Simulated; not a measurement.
Run report: Si16HCl, single-point calculation

The run: single-point calculation of Si16HCl (slab, 18 atoms in the cell). Method and program: DFT PBE, scalar-relativistic, plane waves, PAW, PAW set soft_1, no spin polarisation.

The structure derives from an entry of the Crystallography Open Database. Figures and captions count atoms from 1; the log counts them from 0 in places.

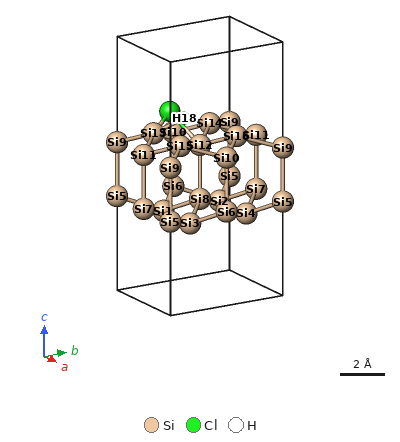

The structure as given in the input (ball-and-stick view of the cell of the calculation, with the vacuum cut short, seen slightly off an axis; atoms are numbered from 1 in the order of the input). An atom can appear more than once, as a periodic image.

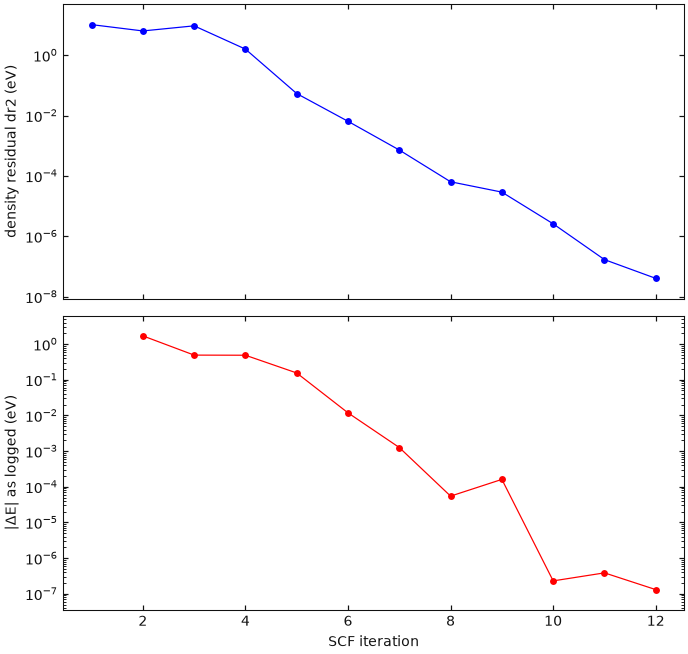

Convergence of the self-consistent field: density residual dr2 and size of the energy change against the SCF iteration. The residual falls almost steadily, with no more than small rises.

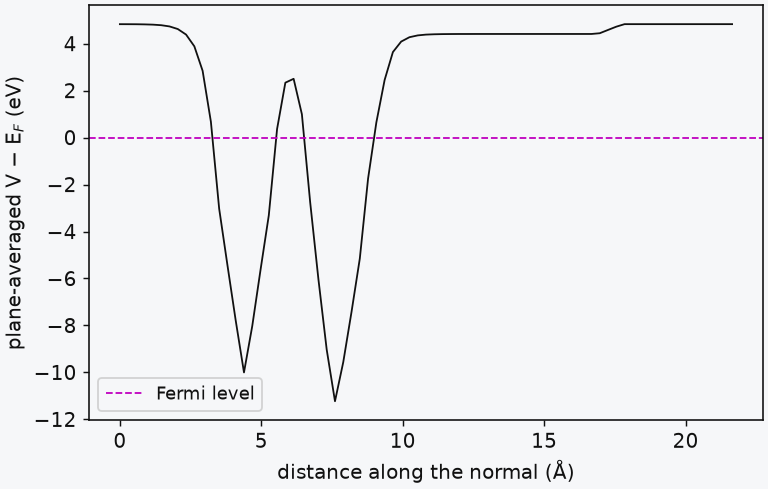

Plane average of the electrostatic potential energy of an electron across the cell, from the Fermi level. The vacuum level lies 4.41 eV above the Fermi level on the upper side and 4.83 eV on the lower.

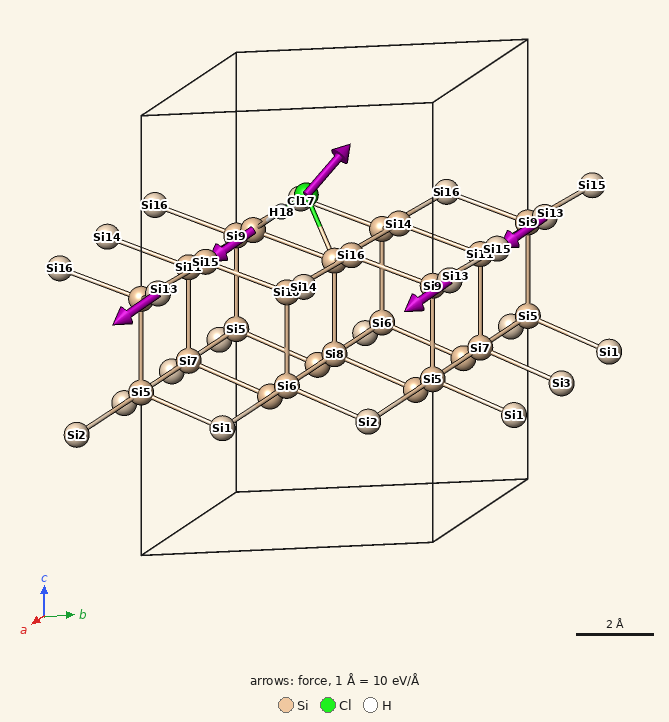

Forces on the atoms as pink arrows (ball-and-stick view of the cell of the calculation, with the vacuum cut short, seen slightly off an axis; neighbours outside the cell are drawn fainter; atoms are numbered from 1 in the order of the input); the smallest are left out. The largest act on Cl17 (18.59 eV/Å); Si13 (15.25 eV/Å). The geometry is not a stationary point of this energy.

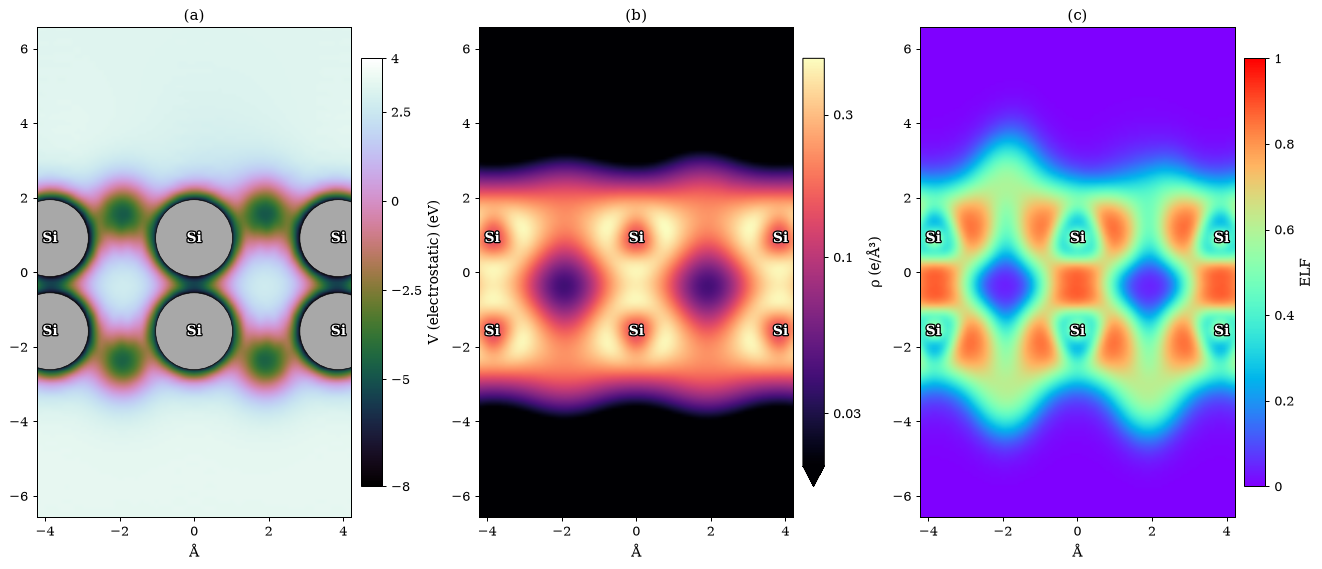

(a) electrostatic potential energy of an electron; (b) valence pseudo-density; (c) ELF on the (100) plane of the calculation cell, a cut from vacuum to vacuum. Grey discs, where drawn, cover atomic cores. Atoms in the plane: Si. Si–Si (2.50 Å): ρ is about 0.41 e/Å³ halfway, a local maximum along the line; the ELF peaks at about 0.90 between the atoms (a shared electron pair). The density dies away to nearly zero in the vacuum. In a PAW calculation such maps are meaningful between the atoms, not at the nuclei.

These pictures come from the run below.

**The input**
```yaml
crystal:
  lattice:
    - [7.7350710963, 0.0, 0.0]
    - [-3.8675355481, 6.6987680695, 0.0]
    - [0.0, 0.0, 21.9372968034]
  atoms:
    - { symbol: Si, position: [0.1666666667, 0.3333333333, 0.1823378712] }
    - { symbol: Si, position: [0.1666666667, 0.8333333333, 0.1823378712] }
    - { symbol: Si, position: [0.6666666667, 0.3333333333, 0.1823378712] }
    - { symbol: Si, position: [0.6666666667, 0.8333333333, 0.1823378712] }
    - { symbol: Si, position: [0.0, 0.0, 0.2183248661] }
    - { symbol: Si, position: [0.0, 0.5, 0.2183248661] }
    - { symbol: Si, position: [0.5, 0.0, 0.2183248661] }
    - { symbol: Si, position: [0.5, 0.5, 0.2183248661] }
    - { symbol: Si, position: [0.0, 0.0, 0.3321460403] }
    - { symbol: Si, position: [0.0, 0.5, 0.3321460403] }
    - { symbol: Si, position: [0.5, 0.0, 0.3321460403] }
    - { symbol: Si, position: [0.5, 0.5, 0.3321460403] }
    - { symbol: Si, position: [0.3333333333, 0.1666666667, 0.3618174506] }
    - { symbol: Si, position: [0.3333333333, 0.6666666667, 0.3618174506] }
    - { symbol: Si, position: [0.8333333333, 0.1666666667, 0.3618174506] }
    - { symbol: Si, position: [0.8333333333, 0.6666666667, 0.3618174506] }
    - { symbol: Cl, position: [0.2851229501, 0.3333333333, 0.3982850249] }
    - { symbol: H, position: [0.5482103832, 0.3333333333, 0.3982850249] }
basis:
  ecutwfc: 420
kpoints:
  mp_grid: { grid: [6, 6, 1] }
hamiltonian:
  xc: pbe
  pseudopotentials: { kind: paw, paw: { folder: soft_1 } }
scf:
  occupations: { method: gaussian, width: 0.05 }
output:
  forces: true
  eigenvalues: true
  write_density: true
  write_potential: true
  elf: true
  volumetric_format: npy
efield:
  axis: 3
  dipole_correction: true
  ramp_width: 0.04
```

Run as:
```bash
dft run input.yaml --threads 1 --pin off --max-ram 3072MiB --backend cpu --events-out ev --progress --plain --runs-dir out
```

**Output**
```
Engine: dft, aarch64-unknown-linux-gnu
Pseudopotentials: kind: paw
Pseudopotential: Si, paw, valence charge 4, recommended cutoff 420 eV (normal), [file]
Pseudopotential: Cl, paw, valence charge 7, recommended cutoff 420 eV (normal), [file]
Pseudopotential: H, paw, valence charge 1, recommended cutoff 420 eV (normal), [file]
Functional definition: PBE
  parameter kappa = 0.804
  parameter beta = 0.06672455060314922
  exchange = pbe_x(kappa = kappa, mu = beta*pi^2/3)
  correlation = pbe_c(beta = beta)
Crystal: 18 atoms, lattice volume = 1136.691 Å³
Basis set: ecut = 420 eV, 22183 PW (Γ), exchange–correlation on 108×108×300 points (8 copies of the dense FFT grid, shifted against one another)
Bands: 54, of which v1, the nominal top of the filled ones, is band 36 counted from 1 (35 counted from 0)
Symmetry: 1 space group operations
Space group: P1 (ITA 1), of the structure as read, at distance tolerance 1.0e-4 Å
k-points: 20 of 36 (time reversal used)
Non-local potential: Si, projectors of the file, l = 0: 2, l = 1: 2, l = 2: 1
Non-local potential: Cl, projectors of the file, l = 0: 2, l = 1: 2, l = 2: 1
Non-local potential: H, projectors of the file, l = 0: 2, l = 1: 1
PAW form: soft (Blöchl's): semilocal exchange-correlation on the pseudo side does not see the compensation charge
PAW one-centre angular grid: Si, 110 points (default); XC on 64 Gauss nodes
PAW one-centre angular grid: Cl, 110 points (default); XC on 64 Gauss nodes
PAW one-centre angular grid: H, 110 points (default); XC on 64 Gauss nodes
Initial density: superposition of atomic densities (neutral atoms: chi_scale 0, normalization atom)
Initial wavefunctions: pseudopotential atomic-orbital guess
Functional: x = pbe(κ = 0.804, μ = 0.2195149727645171), c = pbe(β = 0.06672455060314922)
SCF iter   1: F=—  HF=-11257.308254 eV  |F-HF|=—  |Δ(HF+E_count)|=         —  Δρ=2.57e-2  dr2=1.03e1  ethr=3.10e-3  p=0.000 e·Å  D=1.57e-8 V/Å  ΔV_dip=-0.00 eV  dr2_dipole=2.22e-2  V_vac-E_F(+/−)=6.17/6.17 eV  ⟨swp⟩=9.9  Hψ=7456  notcnv=0  defer=58
efield: sawtooth ramp at fractional position 0.7703 (placed from the atoms, in the widest stretch of the axis that holds none; the zero of the levels goes with the place), width 0.0400; the density the first Hamiltonian is built on has a dipole p = 0.000 e·Å; the dipole correction subtracts the counter field D = 1.57e-8 V/Å, which shifts the + side's vacuum level by -0.00 eV against the − side's; the planar-averaged density in the ramp window peaks in size at 3.0e-7 e/Å³
preconditioner: auto → LDOS  [metal: Δε(μ)=0.038 eV  Ē_g=7.630 eV  σ=0.050 eV  W_gap=0.36  n_scr=96 (ndim 8)  ℏωp=9.2 eV  f_vac=0.594  D(μ)=3.64/eV (n_scr^D=4)  β→1.0]
SCF iter   2: F=—  HF=-11255.604261 eV  |F-HF|=—  |Δ(HF+E_count)|=    1.70e0  Δρ=1.25e-2  dr2=6.36e0  ethr=3.10e-3  p=0.361 e·Å  D=5.75e-2 V/Å  ΔV_dip=-1.26 eV  dr2_dipole=1.11e0  V_vac-E_F(+/−)=3.41/4.67 eV  ⟨swp⟩=5.0  Hψ=3064  notcnv=0  defer=246
SCF iter   3: F=—  HF=-11255.112944 eV  |F-HF|=—  |Δ(HF+E_count)|=   4.91e-1  Δρ=8.67e-3  dr2=9.39e0  ethr=3.10e-3  p=-0.157 e·Å  D=-2.50e-2 V/Å  ΔV_dip=0.55 eV  dr2_dipole=3.30e0  V_vac-E_F(+/−)=5.15/4.60 eV  ⟨swp⟩=5.0  Hψ=2879  notcnv=0  defer=237
SCF iter   4: F=—  HF=-11254.625571 eV  |F-HF|=—  |Δ(HF+E_count)|=   4.87e-1  Δρ=4.31e-3  dr2=1.59e0  ethr=3.10e-3  p=0.007 e·Å  D=1.06e-3 V/Å  ΔV_dip=-0.02 eV  dr2_dipole=4.79e-1  V_vac-E_F(+/−)=4.82/4.85 eV  ⟨swp⟩=1.4  Hψ=1051  notcnv=0  defer=230
SCF iter   5: F=—  HF=-11254.470585 eV  |F-HF|=—  |Δ(HF+E_count)|=   1.55e-1  Δρ=9.81e-4  dr2=5.35e-2  ethr=2.21e-3  p=0.102 e·Å  D=1.62e-2 V/Å  ΔV_dip=-0.36 eV  dr2_dipole=1.21e-2  V_vac-E_F(+/−)=4.51/4.87 eV  ⟨swp⟩=2.5  Hψ=1130  notcnv=0  defer=232
SCF iter   6: F=—  HF=-11254.482417 eV  |F-HF|=—  |Δ(HF+E_count)|=   1.18e-2  Δρ=4.86e-4  dr2=6.44e-3  ethr=7.43e-5  p=0.126 e·Å  D=2.00e-2 V/Å  ΔV_dip=-0.44 eV  dr2_dipole=6.13e-4  V_vac-E_F(+/−)=4.41/4.85 eV  ⟨swp⟩=2.9  Hψ=1939  notcnv=0  defer=232
SCF iter   7: F=—  HF=-11254.481158 eV  |F-HF|=—  |Δ(HF+E_count)|=   1.26e-3  Δρ=1.72e-4  dr2=7.20e-4  ethr=8.94e-6  p=0.122 e·Å  D=1.95e-2 V/Å  ΔV_dip=-0.43 eV  dr2_dipole=8.47e-5  V_vac-E_F(+/−)=4.41/4.84 eV  ⟨swp⟩=2.2  Hψ=1669  notcnv=0  defer=232
SCF iter   8: F=—  HF=-11254.481212 eV  |F-HF|=—  |Δ(HF+E_count)|=   5.47e-5  Δρ=4.66e-5  dr2=6.38e-5  ethr=1.00e-6  p=0.120 e·Å  D=1.91e-2 V/Å  ΔV_dip=-0.42 eV  dr2_dipole=1.53e-6  V_vac-E_F(+/−)=4.41/4.83 eV  ⟨swp⟩=2.4  Hψ=1605  notcnv=0  defer=232
SCF iter   9: F=—  HF=-11254.481052 eV  |F-HF|=—  |Δ(HF+E_count)|=   1.61e-4  Δρ=2.28e-5  dr2=2.90e-5  ethr=8.86e-8  p=0.120 e·Å  D=1.91e-2 V/Å  ΔV_dip=-0.42 eV  dr2_dipole=6.73e-6  V_vac-E_F(+/−)=4.41/4.83 eV  ⟨swp⟩=2.0  Hψ=1695  notcnv=0  defer=232
SCF iter  10: F=—  HF=-11254.481051 eV  |F-HF|=—  |Δ(HF+E_count)|=   2.30e-7  Δρ=6.79e-6  dr2=2.58e-6  ethr=4.03e-8  p=0.120 e·Å  D=1.91e-2 V/Å  ΔV_dip=-0.42 eV  dr2_dipole=4.70e-7  V_vac-E_F(+/−)=4.41/4.83 eV  ⟨swp⟩=2.5  Hψ=1570  notcnv=0  defer=232
SCF iter  11: F=—  HF=-11254.481052 eV  |F-HF|=—  |Δ(HF+E_count)|=   3.86e-7  Δρ=2.53e-6  dr2=1.68e-7  ethr=3.58e-9  p=0.120 e·Å  D=1.91e-2 V/Å  ΔV_dip=-0.42 eV  dr2_dipole=1.52e-8  V_vac-E_F(+/−)=4.41/4.83 eV  ⟨swp⟩=2.1  Hψ=1301  notcnv=0  defer=232
SCF iter  12: F=-11254.481052 eV  HF=-11254.481052 eV  |F-HF|=9.55e-9  |Δ(HF+E_count)|=   1.31e-7  Δρ=9.60e-7  dr2=4.02e-8  ethr=1.39e-10  p=0.120 e·Å  D=1.91e-2 V/Å  ΔV_dip=-0.42 eV  dr2_dipole=1.04e-8  V_vac-E_F(+/−)=4.41/4.83 eV  ⟨swp⟩=30.6  Hψ=13233  notcnv=0
SCF 1 converged in 12 iterations: F = -11254.481052 eV  dr2 = 4.02e-8
  greatest PAW one-centre occupation: 0.930 electrons in one spin orbital (limit 2), on the Cl atom at site 16 (counted from 0), in its partial waves of l = 0
WARN: The input density's exchange-correlation potential varies sharply where the density is thin. Do not read a vacuum level from v_tot or v_xc, or from such a field of the output density. On a cell that repeats whose density bears no net charge and no dipole along the vacuum's axis use v_es (v_loc + v_h of the components); under efield.dipole_correction with no amplitude use v_es + v_field, which holds any external_charges[].barrier, or the levels of the report's work_function block, which leave it out; under a non-zero efield.amplitude the vacuum is tilted and has no level; on a cell that repeats and bears such a dipole with no correction it is tilted too, and efield.dipole_correction with no amplitude gives each side of its ramp a level where efield: is served; in a cell that repeats whose density bears a net charge (total_charge, or a fill off its count) it is curved and has none; of a slab under crystal.periodic whose density bears no net charge use v_es, which has a level on each side, short of where the two are joined; of another it falls or rises all the way out and has none; of a slab beside external_charges read slab_vacuum_level instead, which it has where they leave it neutral. The grid or the basis barely resolves most such structure, and the values can differ between equally converged runs; as a rule a tighter scf.convergence.dr2_threshold does not remove it. Where the density itself ripples (under the LDA too) a higher basis.ecutwfc lessens it. The files hold the spikes' plane waves up to the density's cutoff. Files: v_tot and the like, and their columns of v_z.tsv (output.write_potential); v_xc and the like, and their columns of v_comp_z.tsv (output.write_potential_components); where files of the output density stand in their place, no point of their own thin density is over the threshold below, and this is of outcome.potential() and, of a run that writes arrays (npy), the arrays of these names. Measured: with its Gaussian average of σ = 0.25 Å subtracted twice, the exchange-correlation potential is over 0.1 eV at 2 of the grid points where the equally averaged density (valence and model cores) is under 1e-3 e/Å³, and 0.101 eV at the most among them, at an averaged density of 4.2e-8 e/Å³. See output.write_potential in the manual, Limitations
SCF converged after 12 iterations
Free energy (F): -11254.481052 eV
Harris-Foulkes:  -11254.481052 eV  (|F-HF|=9.55e-9)
Internal energy: -11254.477312 eV  (E = F + TS)
E sigma→0 (E₀):  -11254.479182 eV
Entropy (-TS):   -0.003740 eV (-0.208 meV/atom)
Fermi energy:    -1.361153 eV
Dipole field:    D = 0.019078 V/Å  (p = 0.119844 e·Å, saw-weighted, corrected)
Work function:   Φ+ = 4.4110 eV   Φ− = 4.8295 eV
Levels:          The Fermi level and band energies are counted from a zero that moves with the ramp; work functions are not
--- Per-component energies (eV) ---
  E_band       = -480.682476
  E_kinetic    = 816.988661
  E_local      = -17427.878419  (includes V_loc(G=0)·N_el)
  E_nonlocal   = 398.831747
  E_hartree    = 8321.142113
  E_xc         = -1015.097042
  E_vxc        = -884.859845  (∫ρ·V_xc dr)
  E_paw        = -8841.835886  (= ΣΔE_a)
  E_vpaw       = -26.134336  (= ΣTr[D̂ρ^β])
  E_aug_tail   = -0.000163  (compensation charges beyond the density's cutoff)
  E_efield     = 0.001143  (sawtooth field / dipole correction)
  E_vefield    = 0.086880  (∫n·V_field dr)
  E_ewald      = 6493.370534
  E_smearing   = -0.003740  (= −TS)
  E_closure    = 0.000000  (closes the sum)
  Σ components = -11254.481052   (vs F -11254.481052, Δ=0.00e0)
--- Forces (eV/Å), atoms counted from 1 ---
  atom   1  Si    -0.00950300     0.01806777     0.59250902
  atom   2  Si     0.00035045     0.02044721     0.64229816
  atom   3  Si    -0.06823014    -0.09065902     0.65588306
  atom   4  Si    -0.01053418    -0.19464283     0.68740634
  atom   5  Si    -0.00681440    -0.06917755    -0.42501804
  atom   6  Si     0.08136163     0.04526722    -0.49629020
  atom   7  Si    -0.08196205     0.12069619    -0.45582908
  atom   8  Si     0.01642909    -0.02734158    -0.88115503
  atom   9  Si    -0.51140455    -1.04254791    -0.93410643
  atom  10  Si    -0.17710520     0.08080393    -0.11888338
  atom  11  Si     0.35441601    -0.20613154    -0.29074669
  atom  12  Si     1.77683475     2.08042539    -2.40958479
  atom  13  Si     9.83206822    -9.28393891    -7.05352281
  atom  14  Si    -0.67100137     1.19401292    -0.59840555
  atom  15  Si    -0.18363187    -0.08670635     0.02395882
  atom  16  Si     0.01646080    -0.10146702    -0.05258654
  atom  17  Cl   -11.82767561     8.21810687    11.74751340
  atom  18  H      1.46993677    -0.67522245    -0.63329952
  max |Σ_I F_I| component: 1.41e-4 eV/Å
--- Band table (eV; the first three rows and the last of 20) ---
  k-point 0: bands = ["-21.7021", "-12.5259", "-12.1654", "-11.7655", "-11.3392", "-10.4403", "-10.1598", "-9.7567", "-9.6777", "-9.3398", "-8.9507", "-8.8366", "-8.0441", "-7.9065", "-7.8762", "-7.1640", "-7.0340", "-6.4941", "-6.2344", "-4.3868", "-4.0830", "-3.9500", "-3.8545", "-3.6498", "-3.2981", "-3.1121", "-2.9944", "-2.8554", "-2.6667", "-2.5311", "-2.4560", "-2.4087", "-2.1419", "-1.9362", "-1.6414", "-1.5622", "-1.1811", "-0.6891", "-0.6266", "-0.1740", "-0.1255", "0.1901", "0.2445", "0.4156", "0.6231", "0.7181", "1.0364", "1.0762", "1.1749", "1.2521", "1.4270", "2.0376", "2.1834", "2.2938"]
  k-point 1: bands = ["-21.7019", "-12.5376", "-12.1308", "-11.7698", "-11.2438", "-10.5451", "-10.3524", "-9.8913", "-9.6224", "-9.3875", "-9.0584", "-8.5905", "-7.9579", "-7.7974", "-7.4523", "-7.2745", "-7.0869", "-6.3569", "-6.0365", "-4.4950", "-4.2584", "-4.0402", "-3.9709", "-3.7949", "-3.4976", "-3.4096", "-3.1877", "-3.0922", "-2.8689", "-2.6515", "-2.2918", "-2.2531", "-2.1700", "-2.0321", "-1.8468", "-1.5299", "-1.2429", "-0.7862", "-0.7323", "-0.0573", "0.1752", "0.3323", "0.5102", "0.7518", "0.8530", "1.0492", "1.2575", "1.3145", "1.3908", "1.6136", "1.6592", "2.1271", "2.3098", "2.4380"]
  k-point 2: bands = ["-21.7017", "-12.5593", "-12.0658", "-11.7208", "-11.0884", "-10.7718", "-10.5891", "-10.0746", "-9.7129", "-9.5377", "-8.8938", "-8.2495", "-7.9394", "-7.6267", "-7.2487", "-7.0053", "-6.6682", "-6.1888", "-5.5861", "-4.7615", "-4.5623", "-4.3127", "-4.2021", "-4.1556", "-4.0514", "-3.9128", "-3.6375", "-3.5395", "-3.1236", "-2.7614", "-2.5075", "-2.1785", "-2.0334", "-1.8437", "-1.6374", "-1.5408", "-1.2519", "-1.0100", "-0.7871", "-0.1926", "0.3287", "0.7255", "0.8534", "1.2177", "1.4026", "1.4707", "1.5753", "1.8374", "2.0232", "2.3293", "2.3895", "2.6044", "2.6798", "2.8559"]
  k-point 19: bands = ["-21.7016", "-12.4805", "-12.1156", "-11.6709", "-11.2577", "-10.7046", "-10.6247", "-10.1521", "-9.8521", "-9.3932", "-8.9295", "-8.5513", "-7.7999", "-7.3968", "-6.8585", "-6.5343", "-6.4627", "-5.9489", "-5.4573", "-5.1322", "-4.7776", "-4.5492", "-4.5259", "-4.4949", "-4.3519", "-4.0314", "-3.8668", "-3.6232", "-3.2339", "-2.6754", "-2.4698", "-2.3920", "-2.1386", "-2.0788", "-1.4953", "-1.3968", "-1.3059", "-1.0264", "-0.4817", "-0.2529", "0.3226", "0.7878", "0.9831", "1.2545", "1.3335", "1.6337", "2.4249", "2.5278", "2.6749", "2.7501", "2.8962", "3.0400", "3.1162", "3.1959"]
```

**Summary**

```csv
quantity,value
outcome,converged
electrons treated,72
free energy,−11254.4811 eV
"work function, top face",4.41 eV
"work function, bottom face",4.83 eV
Fermi energy,−1.361 eV
gap on the k-point mesh,0.02 eV
work function (upper face),4.41 eV
largest force (length of the vector),18.586 eV/Å
hardware,"1 thread of Arm Neoverse V1, 24 GiB of memory available, shared host"
wall time,3.8 min
peak memory,1.4 GiB
```

**Notes**

Warnings of the run: the exchange-correlation potential is rough where the density is thin.
